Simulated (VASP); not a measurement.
**Which magnetic order does EuMg2Sb2 take?**

Aim: compare collinear orders of EuMg2Sb2. The start is a cell from a database of measured crystal structures.

Method: PBE, DFT+U (Eu f 6 eV), spin-polarised, from parallel moments; plane waves and PAW (Eu, Mg, Sb), in the first sound run; inputs show where later runs differ, in VASP 6.6.1.

**1. Set-up**

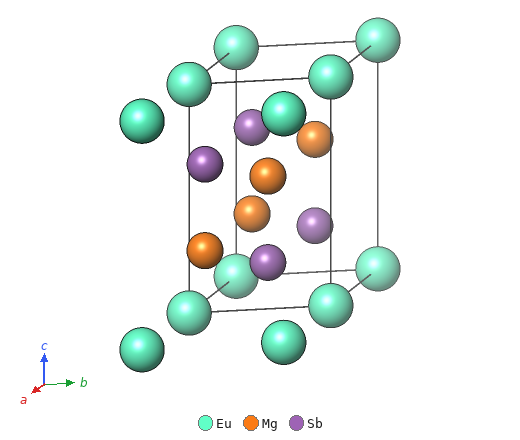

Start, viewed slightly off an axis; europium green, magnesium orange, antimony purple. 2×1×1 cells are drawn. Some periodic images of atoms are drawn too.

As a file:

```xyz
5
Lattice="4.6950 0.0000 0.0000 -2.3475 4.0660 0.0000 0.0000 0.0000 7.7240" Properties=species:S:1:pos:R:3 pbc="T T T"
Eu    0.0000    0.0000    0.0000
Mg    0.0000    2.7107    4.8723
Mg    2.3475    1.3553    2.8517
Sb    2.3475    1.3553    5.7706
Sb    0.0000    2.7107    1.9534
```

**2. Magnetic order, 5 atoms, start order ferro**

Each run starts from other signs of the moments at the same geometry and cutoff; gentle mixing helps it keep them. Any wave vector in a name is a fraction of the reciprocal vectors of the first cell as typed.

Input file INCAR:

```
SYSTEM = EuMg2Sb2
PREC = Accurate
ENCUT = 420
EDIFF = 1E-06
NELM = 150
ISMEAR = -1
SIGMA = 0.15
LREAL = .FALSE.
ALGO = Normal
GGA = PE
NBANDS = 23
ISPIN = 2
MAGMOM = 7 0 0 0 0
LDAU = .TRUE.
LDAUTYPE = 2
LDAUL = 3 -1 -1
LDAUU = 6 0 0
LDAUJ = 0 0 0
LDAUPRINT = 1
LASPH = .TRUE.
LMAXMIX = 6
AMIX = 0.2
BMIX = 1E-04
AMIX_MAG = 0.8
BMIX_MAG = 1E-04
LORBIT = 11
LWAVE = .FALSE.
LCHARG = .TRUE.
KPAR = 4
```

Input file POSCAR:

```
EuMg2Sb2
1.0
    4.6950000000      0.0000000000      0.0000000000
   -2.3475000000      4.0659892708      0.0000000000
    0.0000000000      0.0000000000      7.7240000000
Eu Mg Sb
1 2 2
Direct
    0.0000000000      0.0000000000      0.0000000000
    0.3333333333      0.6666666667      0.6308000000
    0.6666666667      0.3333333333      0.3692000000
    0.6666666667      0.3333333333      0.7471000000
    0.3333333333      0.6666666667      0.2529000000
```

Input file KPOINTS:

```
Automatic mesh
0
Gamma
8 8 6
0 0 0
```

Potentials, in the order of the species: Eu, Mg and Sb (PBE family, release 64).

The run is started by

```bash
$ mpirun -np 4 vasp_std
```

The program printed:

```text
[banner, memory and clock lines left out]
running    4 mpi-ranks, on    1 nodes
 distrk:  each k-point on    1 cores,    4 groups
 distr:  one band on    1 cores,    1 groups

 POSCAR found type information on POSCAR EuMgSb
 POSCAR found :  3 types and       5 ions
 LDA part: xc-table for (Slater+PW92), standard interpolation
 POSCAR, INCAR and KPOINTS ok, starting setup
 FFT: planning ... GRIDC
 FFT: planning ... GRID_SOFT
 FFT: planning ... GRID
 WAVECAR not read
 entering main loop
       N       E                     dE             d eps       ncg     rms          rms(c)
DAV:   1     0.202913591408E+03    0.20291E+03   -0.96265E+03  5177   0.291E+03
DAV:   2     0.232125242551E+02   -0.17970E+03   -0.15584E+03  6664   0.355E+02
DAV:   3    -0.163405857081E+02   -0.39553E+02   -0.38960E+02  6662   0.138E+02
DAV:   4    -0.200519941748E+02   -0.37114E+01   -0.37053E+01  8279   0.340E+01
DAV:   5    -0.202992040090E+02   -0.24721E+00   -0.24710E+00  8266   0.101E+01    0.320E+01
DAV:   6    -0.258459854164E+02   -0.55468E+01   -0.19517E+00  7661   0.222E+01    0.158E+01
DAV:   7    -0.257992979147E+02    0.46688E-01   -0.16133E+00  7989   0.341E+01    0.116E+01
DAV:   8    -0.257844691848E+02    0.14829E-01   -0.26827E-01  7867   0.121E+01    0.969E+00
DAV:   9    -0.257821964938E+02    0.22727E-02   -0.52022E-02  7121   0.146E+00    0.667E+00
DAV:  10    -0.257874438164E+02   -0.52473E-02   -0.55811E-02  7234   0.423E+00    0.439E+00
DAV:  11    -0.257926853437E+02   -0.52415E-02   -0.15680E-02  7261   0.156E+00    0.956E-01
DAV:  12    -0.257903790196E+02    0.23063E-02   -0.65353E-03  7821   0.198E+00    0.665E-01
DAV:  13    -0.257899912788E+02    0.38774E-03   -0.15151E-03  6864   0.278E-01    0.223E-01
DAV:  14    -0.257899472651E+02    0.44014E-04   -0.39221E-04  8253   0.259E-01    0.185E-01
DAV:  15    -0.257899322892E+02    0.14976E-04   -0.16265E-04  6158   0.748E-02    0.131E-01
DAV:  16    -0.257899326274E+02   -0.33820E-06   -0.38325E-05  8608   0.771E-02    0.130E-01
DAV:  17    -0.257899319393E+02    0.68802E-06   -0.91658E-06  6400   0.513E-02
   1 F= -.25789932E+02 E0= -.25783673E+02  d E =-.125174E-01  mag=     7.0008
```

Run time: 56 s. Hardware: 4 MPI ranks of AMD EPYC 9R45, shared host; peak memory 1.7 GiB; 3.1 min of CPU time.

The logs omit lines about the potential files and the build; timing stands in the text.

Parts of OUTCAR (step 2):

```text
ion  position               nearest neighbor table
   1  0.000  0.000  0.000-   4 3.34   5 3.34   4 3.34   5 3.34   4 3.34   5 3.34
   2  0.333  0.667  0.631-   4 2.86   4 2.86   4 2.86   5 2.92   3 3.38   3 3.38   3 3.38
   3  0.667  0.333  0.369-   5 2.86   5 2.86   5 2.86   4 2.92   2 3.38   2 3.38   2 3.38
   4  0.667  0.333  0.747-   2 2.86   2 2.86   2 2.86   3 2.92   1 3.34   1 3.34   1 3.34
   5  0.333  0.667  0.253-   3 2.86   3 2.86   3 2.86   2 2.92   1 3.34   1 3.34   1 3.34

  LATTYP: Found a hexagonal cell.
 ALAT       =     4.6950000000
 C/A-ratio  =     1.6451544196

 Subroutine GETGRP returns: Found 12 space group operations
 (whereof 12 operations were pure point group operations)

The static configuration has the point symmetry D_3d.

 Found     50 irreducible k-points:

   k-points           NKPTS =     50   k-points in BZ     NKDIM =     50   number of bands    NBANDS=     23

   dimension x,y,z NGX =    32 NGY =   32 NGZ =   54
   dimension x,y,z NGXF=    64 NGYF=   64 NGZF=  108

   ENCUT  =  420.0 eV  30.87 Ry    5.56 a.u.   7.85  7.85 12.91*2*pi/ulx,y,z

   NELECT =      31.0000    total number of electrons

 k-points in reciprocal lattice and weights: Automatic mesh
   0.00000000  0.00000000  0.00000000       0.003
   0.12500000 -0.00000000  0.00000000       0.016
   0.25000000 -0.00000000  0.00000000       0.016
   0.37500000 -0.00000000  0.00000000       0.016
   0.50000000 -0.00000000  0.00000000       0.008
   0.12500000  0.12500000  0.00000000       0.016
   0.25000000  0.12500000  0.00000000       0.031
   0.37500000  0.12500000  0.00000000       0.031
   0.25000000  0.25000000  0.00000000       0.016
[...]
0.25000000  0.25000000  0.50000000       0.016
   0.37500000  0.25000000  0.50000000       0.016

atom =   1  type =  1  l = 3

 onsite density matrix

spin component  1

  0.9765 -0.0000  0.0000 -0.0007  0.0000 -0.0000 -0.0000
 -0.0000  0.9760 -0.0000 -0.0000  0.0010 -0.0000  0.0000
  0.0000 -0.0000  0.9768  0.0000  0.0000  0.0010 -0.0000
 -0.0007 -0.0000  0.0000  0.9779 -0.0000  0.0000 -0.0000
  0.0000  0.0010  0.0000 -0.0000  0.9768 -0.0000  0.0000
 -0.0000 -0.0000  0.0010  0.0000 -0.0000  0.9760  0.0000
 -0.0000  0.0000 -0.0000 -0.0000  0.0000  0.0000  0.9782

spin component  2

  0.0007  0.0000  0.0000  0.0006  0.0000  0.0000  0.0000
  0.0000  0.0013  0.0000  0.0000 -0.0003  0.0000 -0.0000
  0.0000  0.0000  0.0006  0.0000 -0.0000 -0.0003  0.0000
  0.0006  0.0000  0.0000  0.0006  0.0000  0.0000  0.0000
  0.0000 -0.0003 -0.0000  0.0000  0.0006  0.0000  0.0000
  0.0000  0.0000 -0.0003  0.0000  0.0000  0.0013  0.0000
  0.0000 -0.0000  0.0000  0.0000  0.0000  0.0000  0.0004

 occupancies and eigenvectors

  o =  0.0000  v =  0.0000  0.0000  0.0000  0.0000  0.0000  0.0000  0.0000 -0.6934 -0.0000  0.0000  0.7206  0.0000 -0.0000 -0.0000      0.0000  0.0000  0.0000  0.0000  0.0000  0.0000  0.0000  0.0000  0.0000  0.0000  0.0000  0.0000  0.0000  0.0000
  o =  0.0004  v =  0.0000  0.0000  0.0000  0.0000  0.0000  0.0000  0.0000  0.0000  0.0000  0.0000 -0.0000  0.0000  0.0000 -1.0000      0.0000  0.0000  0.0000  0.0000  0.0000  0.0000  0.0000  0.0000  0.0000  0.0000  0.0000  0.0000  0.0000  0.0000
  o =  0.0005  v =  0.0000  0.0000  0.0000  0.0000  0.0000  0.0000  0.0000 -0.0000  0.3417 -0.0000 -0.0000  0.9398 -0.0000  0.0000      0.0000  0.0000  0.0000  0.0000  0.0000  0.0000  0.0000  0.0000  0.0000  0.0000  0.0000  0.0000  0.0000  0.0000
  o =  0.0005  v =  0.0000  0.0000  0.0000  0.0000  0.0000  0.0000  0.0000  0.0000 -0.0000 -0.9398  0.0000 -0.0000 -0.3417 -0.0000      0.0000  0.0000  0.0000  0.0000  0.0000  0.0000  0.0000  0.0000  0.0000  0.0000  0.0000  0.0000  0.0000  0.0000
  o =  0.0013  v =  0.0000  0.0000  0.0000  0.0000  0.0000  0.0000  0.0000 -0.7206  0.0000 -0.0000 -0.6934 -0.0000  0.0000 -0.0000      0.0000  0.0000  0.0000  0.0000  0.0000  0.0000  0.0000  0.0000  0.0000  0.0000  0.0000  0.0000  0.0000  0.0000
  o =  0.0014  v =  0.0000  0.0000  0.0000  0.0000  0.0000  0.0000  0.0000  0.0000  0.9398 -0.0000  0.0000 -0.3417  0.0000 -0.0000      0.0000  0.0000  0.0000  0.0000  0.0000  0.0000  0.0000  0.0000  0.0000  0.0000  0.0000  0.0000  0.0000  0.0000
  o =  0.0014  v =  0.0000  0.0000  0.0000  0.0000  0.0000  0.0000  0.0000 -0.0000  0.0000  0.3417 -0.0000 -0.0000 -0.9398  0.0000      0.0000  0.0000  0.0000  0.0000  0.0000  0.0000  0.0000  0.0000  0.0000  0.0000  0.0000  0.0000  0.0000  0.0000
  o =  0.9753  v =  0.0000 -0.8258 -0.0000 -0.0000  0.5640  0.0001 -0.0000  0.0000  0.0000  0.0000  0.0000  0.0000  0.0000  0.0000      0.0000  0.0000  0.0000  0.0000  0.0000  0.0000  0.0000  0.0000  0.0000  0.0000  0.0000  0.0000  0.0000  0.0000
  o =  0.9753  v =  0.0000  0.0001 -0.5640 -0.0000 -0.0000  0.8258  0.0000  0.0000  0.0000  0.0000  0.0000  0.0000  0.0000  0.0000      0.0000  0.0000  0.0000  0.0000  0.0000  0.0000  0.0000  0.0000  0.0000  0.0000  0.0000  0.0000  0.0000  0.0000
  o =  0.9762  v =  0.9283 -0.0000 -0.0000  0.3719  0.0000 -0.0000  0.0000  0.0000  0.0000  0.0000  0.0000  0.0000  0.0000  0.0000      0.0000  0.0000  0.0000  0.0000  0.0000  0.0000  0.0000  0.0000  0.0000  0.0000  0.0000  0.0000  0.0000  0.0000
  o =  0.9775  v =  0.0000 -0.5640  0.0000 -0.0000 -0.8258  0.0000  0.0000  0.0000  0.0000  0.0000  0.0000  0.0000  0.0000  0.0000      0.0000  0.0000  0.0000  0.0000  0.0000  0.0000  0.0000  0.0000  0.0000  0.0000  0.0000  0.0000  0.0000  0.0000
  o =  0.9775  v = -0.0000 -0.0000 -0.8258  0.0000 -0.0000 -0.5640  0.0000  0.0000  0.0000  0.0000  0.0000  0.0000  0.0000  0.0000      0.0000  0.0000  0.0000  0.0000  0.0000  0.0000  0.0000  0.0000  0.0000  0.0000  0.0000  0.0000  0.0000  0.0000
  o =  0.9782  v =  0.3719 -0.0000 -0.0000 -0.9283 -0.0000 -0.0000 -0.0000  0.0000  0.0000  0.0000  0.0000  0.0000  0.0000  0.0000      0.0000  0.0000  0.0000  0.0000  0.0000  0.0000  0.0000  0.0000  0.0000  0.0000  0.0000  0.0000  0.0000  0.0000
  o =  0.9782  v = -0.0000 -0.0000  0.0000  0.0000 -0.0000  0.0000 -1.0000  0.0000  0.0000  0.0000  0.0000  0.0000  0.0000  0.0000      0.0000  0.0000  0.0000  0.0000  0.0000  0.0000  0.0000  0.0000  0.0000  0.0000  0.0000  0.0000  0.0000  0.0000

 average (electrostatic) potential at core
       1 -37.2004       2 -38.1070       3 -38.1070       4 -87.8336       5 -87.8336

 E-fermi :   4.1102

 spin component 1
 k-point     1 :       0.0000    0.0000    0.0000
  band No.  band energies     occupation
    ...
     15       2.6149      0.99995
     16       2.6452      0.99994
     17       3.8362      0.86144
     18       3.8362      0.86144
     19       3.9056      0.79651
     20       5.2852      0.00040
     21       5.3519      0.00025
     22       5.7817      0.00001
     23       6.0808      0.00000

 k-point     2 :       0.1250   -0.0000    0.0000
  band No.  band energies     occupation
    ...
     15       2.6232      0.99995
     16       2.6833      0.99993
     17       3.0509      0.99914
     18       3.5705      0.97336
     19       3.6580      0.95324
     20       5.4852      0.00010
     21       5.6130      0.00004
     22       6.2301      0.00000
     23       6.4123      0.00000

 k-point     3 :       0.2500   -0.0000    0.0000
  band No.  band energies     occupation
    ...
     15       2.6225      0.99995
     16       2.6913      0.99992
     17       2.7148      0.99991
     18       3.1271      0.99858
     19       3.1464      0.99838
     20       4.9818      0.00299
     21       5.9728      0.00000
     22       6.7024      0.00000
     23       6.9863      0.00000

 k-point     4 :       0.3750   -0.0000    0.0000
  band No.  band energies     occupation
    ...
     15       2.6229      0.99995
     16       2.6343      0.99995
     17       2.6854      0.99993
     18       2.7428      0.99989
     19       2.8417      0.99979
     20       4.5434      0.05276
     21       6.2734      0.00000
     22       6.7152      0.00000
     23       7.1971      0.00000

 k-point     5 :       0.5000   -0.0000    0.0000
  band No.  band energies     occupation
    ...
     15       2.6200      0.99995
     16       2.6249      0.99995
     17       2.6261      0.99995
     18       2.6700      0.99993
     19       2.7910      0.99985
     20       4.3852      0.13789
     21       6.2175      0.00000
     22       6.5607      0.00000
     23       7.8176      0.00000

 k-point     6 :       0.1250    0.1250    0.0000
  band No.  band energies     occupation
    ...
     15       2.6260      0.99995
     16       2.6878      0.99992
     17       2.7453      0.99989
     18       3.0116      0.99934
     19       3.4824      0.98501
     20       5.5333      0.00008
     21       5.8539      0.00001
     22       6.2108      0.00000
     23       6.6792      0.00000

  Total        1.0607317      1.0607317      0.8140345      0.0000000      0.0000000      0.0000000
  in kB       11.5258251     11.5258251      8.8452337      0.0000000      0.0000000      0.0000000
  external PRESSURE =      10.6322946 kB  Pullay stress =       0.0000000 kB

  energy-cutoff  :      420.00
  volume of cell :      147.45
      direct lattice vectors                 reciprocal lattice vectors
     4.695000000  0.000000000  0.000000000     0.212992545  0.122971303  0.000000000
    -2.347500000  4.065989271  0.000000000     0.000000000  0.245942607  0.000000000
     0.000000000  0.000000000  7.724000000     0.000000000  0.000000000  0.129466598

 POSITION                                       TOTAL-FORCE (eV/Angst)
 -----------------------------------------------------------------------------------
      0.00000      0.00000      0.00000        -0.000000      0.000000      0.000000
     -0.00000      2.71066      4.87230        -0.000000      0.000000     -0.052194
      2.34750      1.35533      2.85170         0.000000      0.000000      0.052194
      2.34750      1.35533      5.77060        -0.000000      0.000000      0.029014
     -0.00000      2.71066      1.95340         0.000000      0.000000     -0.029014
 -----------------------------------------------------------------------------------
    total drift:                                0.000000      0.000000     -0.000000

  FREE ENERGIE OF THE ION-ELECTRON SYSTEM (eV)
  ---------------------------------------------------
  free  energy   TOTEN  =       -25.7899319393 eV

  energy  without entropy=      -25.7774145468  energy(sigma->0) =      -25.78367324

 total charge
# of ion       s       p       d       f       tot
--------------------------------------------------
    1        2.031   5.768   0.240   6.836  14.875
    2        0.178   0.133   0.021   0.000   0.333
    3        0.178   0.133   0.021   0.000   0.333
    4        1.109   1.439   0.009   0.000   2.557
    5        1.109   1.439   0.009   0.000   2.557
--------------------------------------------------
tot          4.607   8.912   0.300   6.836  20.655

 magnetization (x)
# of ion       s       p       d       f       tot
--------------------------------------------------
    1       -0.014  -0.117   0.048   6.826   6.743
    2       -0.001  -0.002  -0.000   0.000  -0.003
    3       -0.001  -0.002  -0.000   0.000  -0.003
    4       -0.004  -0.019   0.001   0.000  -0.022
    5       -0.004  -0.019   0.001   0.000  -0.022
--------------------------------------------------
tot         -0.024  -0.158   0.049   6.826   6.693

[... 6 further parts left out ...]
```

The cell holds one magnetic atom, so no antiferromagnetic order fits into it. The gap is read on the k-mesh alone, so it is an upper bound where the band edges lie off the mesh.

This step gave:

```yaml
electronic_cycles: 17
electrons: 31
free_energy_toten: -25.79 eV
energy_at_zero_smearing: -25.78 eV
fermi_energy: 4.110 eV
moment_of_the_cell_from_the_last_line_of_the_log: 7 μB
metallic: no
gap_on_the_k_mesh: 0.4796 eV
least_direct_gap_on_the_k_mesh: 1.322 eV
```

Spin moment in the PAW sphere by atom:

| atom | spin moment in the PAW sphere (μB) |
| --- | --- |
| Eu1 | 6.74 |
| Mg2 | 0.00 |
| Mg3 | 0.00 |
| Sb4 | -0.02 |
| Sb5 | -0.02 |

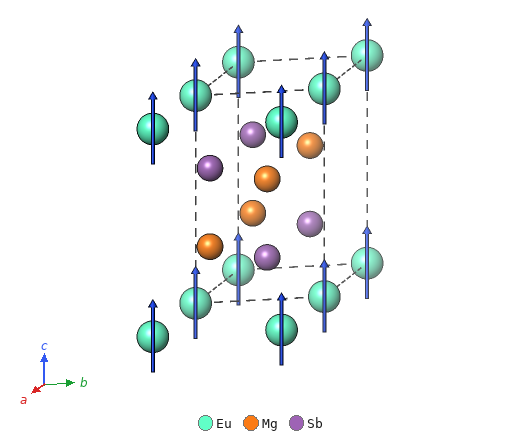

Spin moment in the PAW sphere as arrows, the longest 6.74 μB. Up and down stand for the sign. Arrows give size and sign along the axis of quantisation, drawn up and down the page. 2×1×1 cells are drawn. Some periodic images of atoms are drawn too.

Force by atom:

| atom | x (eV/Å) | y (eV/Å) | z (eV/Å) | size |
| --- | --- | --- | --- | --- |
| Eu1 | 0.0000 | 0.0000 | 0.0000 | 0.0000 |
| Mg2 | 0.0000 | 0.0000 | -0.0522 | 0.0522 |
| Mg3 | 0.0000 | 0.0000 | 0.0522 | 0.0522 |
| Sb4 | 0.0000 | 0.0000 | 0.0290 | 0.0290 |
| Sb5 | 0.0000 | 0.0000 | -0.0290 | 0.0290 |

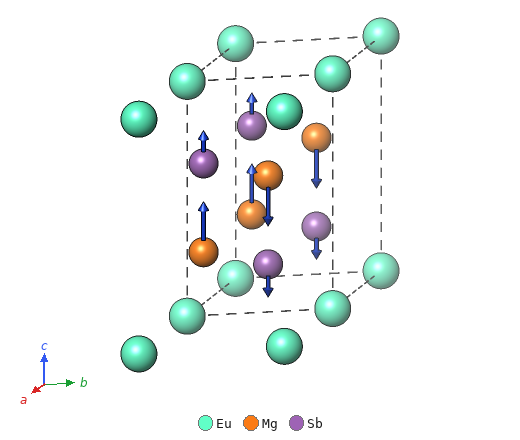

Force as arrows, the longest 0.0522 eV/Å. 2×1×1 cells are drawn. Some periodic images of atoms are drawn too.

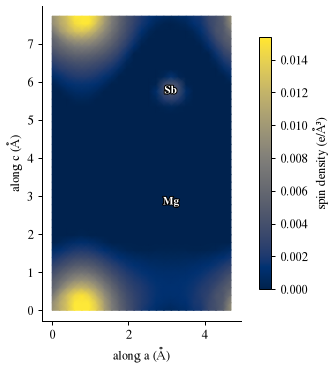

Spin density in the ac plane at fractional y = 0.333, with atoms of Mg and Sb within 0.2 Å of it.

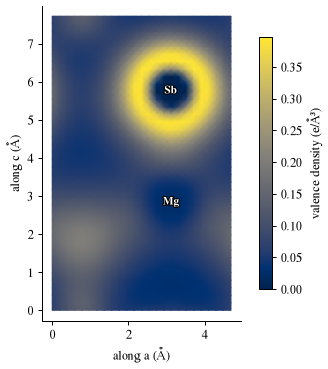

Valence density in the ac plane at fractional y = 0.333, with atoms of Mg and Sb within 0.2 Å of it. It is the smooth field of the valence electrons, not physical close to the nuclei.

The largest moment at the end is 6.74 μB, and the moments of the cell sum to 7.00 μB.

[end of part 1 of 4]

[Lines on the potential files, build, host, timing and source positions are cut from VASP's logs without a mark.]

[Logs are printed without paths, hosts, clocks, repeated set-up lines and the standing remarks that a program may print on its own settings, such as how far it seeks lower states.]

[Hosts, paths, dates, database ids (printed as entryN), source tags and the programs' standing remarks are cut or masked in the printed files.]

[Runs that stopped without an error message from VASP are left out.]

[In band tables of VASP the shares of atoms and orbitals are scaled to a sum of 1 inside the atoms' spheres.]
